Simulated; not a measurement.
# MoS2 (P6_3/mmc): how the settings move a single-point run, part 3 of 3

Question: which choices in the input matter for MoS2 (P6_3/mmc)?

Reference level DFT PBE, spin-orbit coupling, plane waves, PAW. The steps go on from the part before.

### 6 Changing settings: mp_grid.grid [5, 5, 1], lower_state_search left out

input.yaml reads:

```yaml
crystal:
  lattice:
    - [3.185639738797, 0.0, 0.0]
    - [-1.592819869398, 2.758844941103, 0.0]
    - [0.0, 0.0, 17.9964541474]
  atoms:
    - { symbol: Mo, position: [0.3333333333333, 0.6666666666667, 0.25], spin: 2.0, spin_axis: [0.0, 0.0, 1.0] }
    - { symbol: Mo, position: [0.6666666666667, 0.3333333333333, 0.75], spin: 2.0, spin_axis: [0.0, 0.0, 1.0] }
    - { symbol: S, position: [0.3333333333333, 0.6666666666667, 0.6631705994] }
    - { symbol: S, position: [0.6666666666667, 0.3333333333333, 0.1631705994] }
    - { symbol: S, position: [0.3333333333333, 0.6666666666667, 0.8368294006] }
    - { symbol: S, position: [0.6666666666667, 0.3333333333333, 0.3368294006] }
basis:
  ecutwfc: 420
  ecutrho_ratio: 4
kpoints:
  mp_grid: { grid: [5, 5, 1] }
hamiltonian:
  xc: pbe
scf:
  occupations: { method: gaussian, width: 0.05 }
output:
  forces: true
  stress: true
magnetization:
  noncollinear: true
  spin_orbit: true
```

Command:

```
$ dft run input.yaml --threads 4 --pin off --max-ram 7168MiB --backend cpu --events-out ev --progress --plain --runs-dir out
```

Standard output:

```text
Warning: output.stress: scf.convergence.dr2_threshold = 1e-7 eV (the SCF's general default) is looser than the 6e-10 eV advised for a printed stress (1e-10 eV for each atom of the cell: 6). What an SCF threshold leaves in a stress goes as its square root, and in the free energy as the threshold itself, and one threshold admits the most on a small cell: of the crystals measured, under no hybrid functional and no lock of the moments, on runs that ended without the residual-converged pass, on stresses that held no estimate of that error, the worst erred by over 100 MPa in a component at 1e-7 eV an atom and by under 5 at 1e-10. Set scf.convergence.dr2_threshold to 6e-10 eV or tighter. The threshold is an SCF's pass mark: one that does not reach it within its budget of iterations ends unconverged, or closes short of it on a stop that the run arms, and scf.convergence.dr2_threshold's page says what that costs each kind of run
Warning: RAYON_NUM_THREADS=4 ignored (pool sized by the plan → 4); use --threads N
Engine: dft, aarch64-unknown-linux-gnu
Pseudopotentials: kind: paw_fr
Pseudopotential: Mo, paw_fr, valence charge 14, recommended cutoff 420 eV (normal), Mo.paw#standard-fr
Pseudopotential: S, paw_fr, valence charge 6, recommended cutoff 420 eV (normal), S.paw#standard-fr
Functional definition: PBE
  parameter kappa = 0.804
  parameter beta = 0.06672455060314922
  exchange = pbe_x(kappa = kappa, mu = beta*pi^2/3)
  correlation = pbe_c(beta = beta)
Crystal: 6 atoms, lattice volume = 158.165 Å³
Basis set: ecut = 420 eV, 3097 PW (Γ), exchange–correlation on 48×48×250 points (8 copies of the dense FFT grid, shifted against one another)
Bands: 64, of which v1, the nominal top of the filled ones, is band 52 counted from 1 (51 counted from 0)
Symmetry: 12 space group operations + 12 with time reversal
Magnetic group: BNS 194.270 (UNI 1500), of the structure as read, at distance tolerance 5.4e-5 Å
k-points: 5 of 25
Projection manifold: j_resolved (fully-relativistic pseudo-atomic orbitals)
Non-local potential: Mo, projectors of the file, l = 0: 3, l = 1: 4, l = 2: 4, l = 3: 2
Non-local potential: S, projectors of the file, l = 0: 2, l = 1: 4, l = 2: 4
PAW form: soft (Blöchl's): semilocal exchange-correlation on the pseudo side does not see the compensation charge
PAW one-centre angular grid: Mo, 590 points (default); XC on 64 Gauss nodes
PAW one-centre angular grid: S, 110 points (default); XC on 64 Gauss nodes
Initial density: superposition of atomic densities (neutral atoms: chi_scale 0, normalization atom)
Starting moments: Σ|m| = 4 μB on 2 of 6 sites
Initial wavefunctions: pseudopotential atomic-orbital guess
Functional: x = pbe(κ = 0.804, μ = 0.2195149727645171), c = pbe(β = 0.06672455060314922)
SCF iter   1: F=—  HF=-13529.923360 eV  |F-HF|=—  |Δ(HF+E_count)|=         —  Δρ=9.06e-2  dr2=1.35e1  dr2_m=2.98e0  ethr=3.10e-3  |M|=9.27e-4 ∫|m|=8.89e-1 μB  |m|>n=0.0e0 m-floor=0.0e0 τ_xc=4.2e-15 mc-row=0.0e0  β_m=0.30  ⟨swp⟩=7.8  Hψ=1645  notcnv=0
preconditioner: auto → none  [insulator: Δε(μ)=1.146 eV  Ē_g=8.567 eV  σ=0.050 eV  W_gap=1.00  n_scr=12 (ndim 8)  ℏωp=17.7 eV  f_vac=0.295  D(μ)=0.00/eV (n_scr^D=0)  ε∞_Penn≈5.3]
SCF iter   2: F=—  HF=-13528.604729 eV  |F-HF|=—  |Δ(HF+E_count)|=    1.32e0  Δρ=6.14e-2  dr2=7.98e0  dr2_m=1.37e0  ethr=3.10e-3  |M|=9.00e-4 ∫|m|=1.02e0 μB  |m|>n=0.0e0 m-floor=0.0e0 τ_xc=3.8e-4 mc-row=0.0e0  β_m=0.30  ⟨swp⟩=3.8  Hψ=763  notcnv=0  defer=30
SCF iter   3: F=—  HF=-13527.837219 eV  |F-HF|=—  |Δ(HF+E_count)|=   7.68e-1  Δρ=4.68e-2  dr2=9.89e-1  dr2_m=7.94e-1  ethr=3.10e-3  |M|=5.19e-4 ∫|m|=7.04e-1 μB  |m|>n=0.0e0 m-floor=0.0e0 τ_xc=2.8e-4 mc-row=0.0e0  β_m=0.30  ⟨swp⟩=3.2  Hψ=564  notcnv=0  defer=30
SCF iter   4: F=—  HF=-13527.818268 eV  |F-HF|=—  |Δ(HF+E_count)|=   1.90e-2  Δρ=3.38e-2  dr2=7.90e-2  dr2_m=4.15e-1  ethr=1.90e-3  |M|=3.42e-4 ∫|m|=6.02e-1 μB  |m|>n=0.0e0 m-floor=0.0e0 τ_xc=2.6e-4 mc-row=0.0e0  β_m=0.30  ⟨swp⟩=2.4  Hψ=501  notcnv=0  defer=26
SCF iter   5: F=—  HF=-13527.888001 eV  |F-HF|=—  |Δ(HF+E_count)|=   6.97e-2  Δρ=2.51e-2  dr2=1.95e-2  dr2_m=2.29e-1  ethr=1.52e-4  |M|=3.01e-4 ∫|m|=4.76e-1 μB  |m|>n=0.0e0 m-floor=0.0e0 τ_xc=2.1e-4 mc-row=0.0e0  β_m=0.30  ⟨swp⟩=2.6  Hψ=604  notcnv=0  defer=28
SCF iter   6: F=—  HF=-13527.928550 eV  |F-HF|=—  |Δ(HF+E_count)|=   4.05e-2  Δρ=1.87e-2  dr2=4.56e-4  dr2_m=1.26e-1  ethr=3.76e-5  |M|=1.76e-4 ∫|m|=3.86e-1 μB  |m|>n=0.0e0 m-floor=0.0e0 τ_xc=1.5e-4 mc-row=0.0e0  β_m=0.30  ⟨swp⟩=2.0  Hψ=475  notcnv=0  defer=28
SCF iter   7: F=—  HF=-13527.953001 eV  |F-HF|=—  |Δ(HF+E_count)|=   2.45e-2  Δρ=1.40e-2  dr2=1.41e-4  dr2_m=7.09e-2  ethr=8.76e-7  |M|=1.39e-4 ∫|m|=3.10e-1 μB  |m|>n=0.0e0 m-floor=0.0e0 τ_xc=1.1e-4 mc-row=0.0e0  β_m=0.30  ⟨swp⟩=3.0  Hψ=648  notcnv=0  defer=28
Mixer restart at iter 7: flushing history
spin-set hold released at iteration 7 (site moments contracting): the magnetisation degrees of freedom join the quasi-Newton model from the next iteration; the mixer history was flushed
SCF iter   8: F=—  HF=-13527.967138 eV  |F-HF|=—  |Δ(HF+E_count)|=   1.41e-2  Δρ=1.05e-2  dr2=1.44e-4  dr2_m=4.01e-2  ethr=2.72e-7  |M|=9.79e-5 ∫|m|=2.50e-1 μB  |m|>n=0.0e0 m-floor=0.0e0 τ_xc=7.2e-5 mc-row=0.0e0  β_m=0.65  ⟨swp⟩=3.0  Hψ=643  notcnv=0  defer=28
SCF iter   9: F=—  HF=-13527.997210 eV  |F-HF|=—  |Δ(HF+E_count)|=   3.01e-2  Δρ=3.64e-3  dr2=6.92e-2  dr2_m=3.91e-4  ethr=2.72e-7  |M|=3.13e-6 ∫|m|=4.76e-2 μB  |m|>n=0.0e0 m-floor=0.0e0 τ_xc=3.7e-6 mc-row=0.0e0  β_m=0.41  ⟨swp⟩=4.2  Hψ=925  notcnv=0  defer=28
SCF iter  10: F=—  HF=-13527.987620 eV  |F-HF|=—  |Δ(HF+E_count)|=   9.59e-3  Δρ=1.03e-3  dr2=4.25e-5  dr2_m=3.83e-4  ethr=2.72e-7  |M|=1.15e-5 ∫|m|=4.65e-2 μB  |m|>n=0.0e0 m-floor=0.0e0 τ_xc=4.1e-6 mc-row=0.0e0  β_m=0.71  ⟨swp⟩=4.0  Hψ=893  notcnv=0  defer=32
SCF iter  11: F=—  HF=-13527.987902 eV  |F-HF|=—  |Δ(HF+E_count)|=   2.81e-4  Δρ=4.69e-4  dr2=3.59e-6  dr2_m=7.98e-5  ethr=8.18e-8  |M|=2.96e-6 ∫|m|=2.23e-2 μB  |m|>n=0.0e0 m-floor=0.0e0 τ_xc=8.2e-7 mc-row=0.0e0  β_m=0.85  ⟨swp⟩=2.6  Hψ=586  notcnv=0  defer=32
SCF iter  12: F=—  HF=-13527.988033 eV  |F-HF|=—  |Δ(HF+E_count)|=   1.31e-4  Δρ=2.24e-5  dr2=1.42e-7  dr2_m=1.82e-7  ethr=6.91e-9  |M|=9.42e-8 ∫|m|=1.00e-3 μB  |m|>n=0.0e0 m-floor=0.0e0 τ_xc=8.0e-9 mc-row=0.0e0  β_m=0.93  ⟨swp⟩=3.8  Hψ=832  notcnv=0  defer=32
SCF iter  13: F=—  HF=-13527.988033 eV  |F-HF|=—  |Δ(HF+E_count)|=   4.70e-7  Δρ=1.03e-5  dr2=2.88e-7  dr2_m=5.40e-9  ethr=1.92e-10  |M|=3.41e-8 ∫|m|=1.38e-4 μB  |m|>n=0.0e0 m-floor=0.0e0 τ_xc=3.9e-10 mc-row=0.0e0  β_m=0.72  ⟨swp⟩=13.0  Hψ=1791  notcnv=0
SCF iter  14: F=—  HF=-13527.988033 eV  |F-HF|=—  |Δ(HF+E_count)|=   9.39e-8  Δρ=2.14e-6  dr2=1.66e-9  dr2_m=1.67e-9  ethr=1.92e-10  |M|=2.84e-8 ∫|m|=6.06e-5 μB  |m|>n=0.0e0 m-floor=0.0e0 τ_xc=1.3e-10 mc-row=0.0e0  β_m=0.73  ⟨swp⟩=3.0  Hψ=1294  notcnv=0
SCF iter  15: F=—  HF=-13527.988033 eV  |F-HF|=—  |Δ(HF+E_count)|=   2.62e-9  Δρ=7.84e-7  dr2=4.41e-11  dr2_m=2.23e-10  ethr=3.20e-12  |M|=1.31e-8 ∫|m|=2.32e-5 μB  |m|>n=0.0e0 m-floor=0.0e0 τ_xc=1.7e-11 mc-row=0.0e0  β_m=0.82  ⟨swp⟩=4.0  Hψ=786  notcnv=0
SCF iter  16: F=-13527.988033 eV  HF=-13527.988033 eV  |F-HF|=1.82e-12  |Δ(HF+E_count)|=  4.38e-10  Δρ=1.22e-7  dr2=7.13e-12  dr2_m=5.39e-12  ethr=1.00e-12  |M|=1.47e-9 ∫|m|=4.63e-6 μB  |m|>n=0.0e0 m-floor=0.0e0 τ_xc=4.6e-14 mc-row=0.0e0  ⟨swp⟩=3.0  Hψ=605  notcnv=0
WARN: the starting moments were not kept: the SCF closed with an absolute magnetisation of 4.6e-6 μB, where they sum to 4 μB in size (2 sites). That is at most 0.1 of that sum. Measured as dr2_m measures the in/out step, that magnetisation stands 1.2e-12 eV from none, at or under the dr2_threshold of 1.0e-7 eV: it is no larger than a step whose dr2_m would equal this threshold. The system may hold no moment; this SCF shows only that its start led to no more than that. To try another start: raise the starting moments (crystal.atoms[].spin, magnetization.per_species, magnetization.initial_magnetization, or on a non-collinear deck that types none of these the spinor_matrix: blocks that start its atoms; where the total moment is fixed, keep their sum and leave initial_magnetization as it is; typed ones take the place of any that the run laid by itself, positive ones on a crystal's lanthanoids without a Hubbard term where scf.initial_density.shell_occupations: [] is typed) or, if the notice of its spin-set hold's release reads "site moments contracting" or "site moments show no strong build", lengthen the hold (scf.mixing.spin_hold: { on: { confirm: 4 } }). Each may lead to a state that holds a moment. A second SCF, from the converged charge density, with the starting moments and any scf.initial_density.shell_occupations laid on it anew, would have followed, and was not run: the deck does not ask for one (magnetization.retry_lost_moments is false, the default). To let it run, set magnetization.retry_lost_moments: true and run the deck again, where that key's refused combinations let it; where memory then withholds it, that run's warning says so.
SCF 1 converged in 16 iterations: F = -13527.988033 eV  dr2 = 7.13e-12
SCF converged after 16 iterations
Magnetization: |M| = 0.0000 μB,  M = (-0.0000, -0.0000, -0.0000) μB
Absolute magnetization: 0.0000 μB (∫|m|, with the PAW one-centre terms)
  site 0: m = (+0.0000, +0.0000, -0.0000) μB, |m| = 0.0000 μB  (R = 1.00 Å)
  site 1: m = (-0.0000, -0.0000, -0.0000) μB, |m| = 0.0000 μB  (R = 1.00 Å)
  site 2: m = (+0.0000, -0.0000, +0.0000) μB, |m| = 0.0000 μB  (R = 1.00 Å)
  site 3: m = (+0.0000, -0.0000, +0.0000) μB, |m| = 0.0000 μB  (R = 1.00 Å)
  site 4: m = (-0.0000, +0.0000, +0.0000) μB, |m| = 0.0000 μB  (R = 1.00 Å)
  site 5: m = (-0.0000, +0.0000, +0.0000) μB, |m| = 0.0000 μB  (R = 1.00 Å)
Free energy (F): -13527.988033 eV
Harris-Foulkes:  -13527.988033 eV  (|F-HF|=1.82e-12)
Internal energy: -13527.988033 eV  (E = F + TS)
E sigma→0 (E₀):  -13527.988033 eV
Fermi energy:    6.024917 eV
--- Per-component energies (eV) ---
  E_band       = -582.626458
  E_kinetic    = 1309.653247
  E_local      = -8643.600497  (includes V_loc(G=0)·N_el)
  E_nonlocal   = 397.363548
  E_hartree    = 3734.481786
  E_xc         = -756.021410
  E_vxc        = -808.648522  (∫ρ·V_xc dr)
  E_paw        = -8804.859677  (= ΣΔE_a)
  E_vpaw       = -306.358036  (= ΣTr[D̂ρ^β])
  E_aug_tail   = 0.000085  (compensation charges beyond the density's cutoff)
  E_ewald      = -765.005116
  E_smearing   = -0.000000  (= −TS)
  E_closure    = 0.000000  (closes the sum)
  Σ components = -13527.988033   (vs F -13527.988033, Δ=0.00e0)
--- Forces (eV/Å), atoms counted from 1 ---
  atom   1  Mo    -0.00000000    -0.00000000     0.00000000
  atom   2  Mo     0.00000000     0.00000000     0.00000000
  atom   3  S      0.00000000     0.00000000    -0.00079816
  atom   4  S      0.00000000    -0.00000000    -0.00079816
  atom   5  S      0.00000000     0.00000000     0.00079816
  atom   6  S      0.00000000    -0.00000000     0.00079816
  max |Σ_I F_I| component: 5.78e-18 eV/Å
--- Stress (GPa, compression-positive) ---
       -0.028772      -0.000000       0.000000
       -0.000000      -0.028772       0.000000
        0.000000       0.000000      -0.022105
  P = ⅓ Tr σ = -0.0265 GPa (-0.265 kbar)
```

Wall time 12 s (4 threads of Arm Neoverse V1, shared host); peak memory 1.1 GiB.

Changing the k-point mesh and search for lower states moves the energy by +0.5 meV/atom, and the gap on the mesh goes from 1.78 to 1.92 eV. A gap read on a mesh depends on which points the mesh holds, and a coarse mesh shifts the density too.

### 7 Changing settings: scf.algorithm density_mixing, lower_state_search left out

input.yaml reads:

```yaml
crystal:
  lattice:
    - [3.185639738797, 0.0, 0.0]
    - [-1.592819869398, 2.758844941103, 0.0]
    - [0.0, 0.0, 17.9964541474]
  atoms:
    - { symbol: Mo, position: [0.3333333333333, 0.6666666666667, 0.25], spin: 2.0, spin_axis: [0.0, 0.0, 1.0] }
    - { symbol: Mo, position: [0.6666666666667, 0.3333333333333, 0.75], spin: 2.0, spin_axis: [0.0, 0.0, 1.0] }
    - { symbol: S, position: [0.3333333333333, 0.6666666666667, 0.6631705994] }
    - { symbol: S, position: [0.6666666666667, 0.3333333333333, 0.1631705994] }
    - { symbol: S, position: [0.3333333333333, 0.6666666666667, 0.8368294006] }
    - { symbol: S, position: [0.6666666666667, 0.3333333333333, 0.3368294006] }
basis:
  ecutwfc: 420
  ecutrho_ratio: 4
kpoints:
  mp_grid: { grid: [8, 8, 2] }
hamiltonian:
  xc: pbe
scf:
  occupations: { method: gaussian, width: 0.05 }
  algorithm: density_mixing
output:
  forces: true
  stress: true
magnetization:
  noncollinear: true
  spin_orbit: true
```

Command:

```
$ dft run input.yaml --threads 4 --pin off --max-ram 7168MiB --backend cpu --events-out ev --progress --plain --runs-dir out
```

Standard output, cut to the lines that bear on the results:

```text
Warning: output.stress: scf.convergence.dr2_threshold = 1e-7 eV (the SCF's general default) is looser than the 6e-10 eV advised for a printed stress (1e-10 eV for each atom of the cell: 6). What an SCF threshold leaves in a stress goes as its square root, and in the free energy as the [...]
Warning: RAYON_NUM_THREADS=4 ignored (pool sized by the plan → 4); use --threads N
[...]
[... 4 set-up lines as earlier in the session ...]
[...]
Crystal: 6 atoms, lattice volume = 158.165 Å³
[...]
WARN: the starting moments were not kept: the SCF closed with an absolute magnetisation of 6.6e-6 μB, where they sum to 4 μB in size (2 sites). That is at most 0.1 of that sum. Measured as dr2_m measures the in/out step, that magnetisation stands 2.4e-12 eV from none, at or under the [...]
  site 4: m = (-0.0000, -0.0000, +0.0000) μB, |m| = 0.0000 μB  (R = 1.00 Å)
  site 5: m = (+0.0000, -0.0000, +0.0000) μB, |m| = 0.0000 μB  (R = 1.00 Å)
Free energy (F): -13527.990820 eV
[...]
E sigma→0 (E₀):  -13527.990820 eV
Fermi energy:    5.951880 eV
[...]
--- Forces (eV/Å), atoms counted from 1 ---
  atom   1  Mo    -0.00000000    -0.00000000     0.00000000
  atom   2  Mo     0.00000000     0.00000000     0.00000000
  atom   3  S     -0.00000000     0.00000000     0.00221345
  atom   4  S      0.00000000    -0.00000000     0.00221345
  atom   5  S     -0.00000000     0.00000000    -0.00221345
  atom   6  S      0.00000000    -0.00000000    -0.00221345
[...]
--- Stress (GPa, compression-positive) ---
       -0.060912      -0.000000       0.000000
       -0.000000      -0.060912       0.000000
        0.000000       0.000000      -0.041927
  P = ⅓ Tr σ = -0.0546 GPa (-0.546 kbar)
```

Run time: 38 s. Hardware: 4 threads of Arm Neoverse V1, shared host; peak memory 1.2 GiB.

The changed input (solver and search for lower states) leaves the energy the same to the digits printed.

### 8 Comparison

The summary covers parts 1 to 3.

| run | ending | energy change | pressure (GPa) | gap (eV) | force (eV/Å) | cycles | time |
| --- | --- | --- | --- | --- | --- | --- | --- |
| reference | converged | 0 | -0.1 | 1.78 | 0.00 | - | 3.2 min |
| 1: xc_grid 4, mp_grid.grid [10, 10, 2], mixing.algorithm msr1, mixing.beta 0.05, lower_state_search left out | converged | -0.1 meV/atom | -0.1 | 1.74 | 0.00 | 25 | 2 min |
| 2: ecutwfc 600 eV, xc revpbe, hubbard.sites [{species: Mo, l: d, u_eff: 4.0}], hubbard.double_counting fll, lower_state_search left out | converged | not comparable | 1.2 | 1.67 | 0.11 | 18 | 78 s |
| 3: preconditioner resta, lower_state_search left out | converged | 0.0 meV/atom | -0.1 | 1.78 | 0.00 | 15 | 32 s |
| 4: mp_grid.grid [5, 5, 1], lower_state_search left out | converged | +0.5 meV/atom | 0.0 | 1.92 | 0.00 | 16 | 12 s |
| 5: scf.algorithm density_mixing, lower_state_search left out | converged | 0.0 meV/atom | -0.1 | 1.78 | 0.00 | 16 | 38 s |

Times don't compare one to one where runs were asked for different outputs or read a saved state (see the inputs); cycles may leave out searches for a lower state.

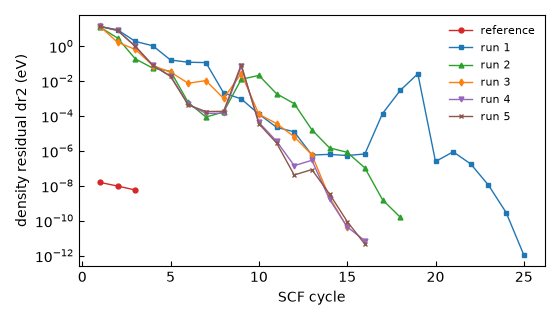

Residual by cycle in the longest SCF loop of each run; runs are numbered as in the table.

What this shows: Of the converged runs whose energies compare with the reference's, «mp_grid.grid [5, 5, 1], lower_state_search left out» moves the energy most (+0.5 meV/atom). A changed U is a change of model: its shifts are not errors of convergence.
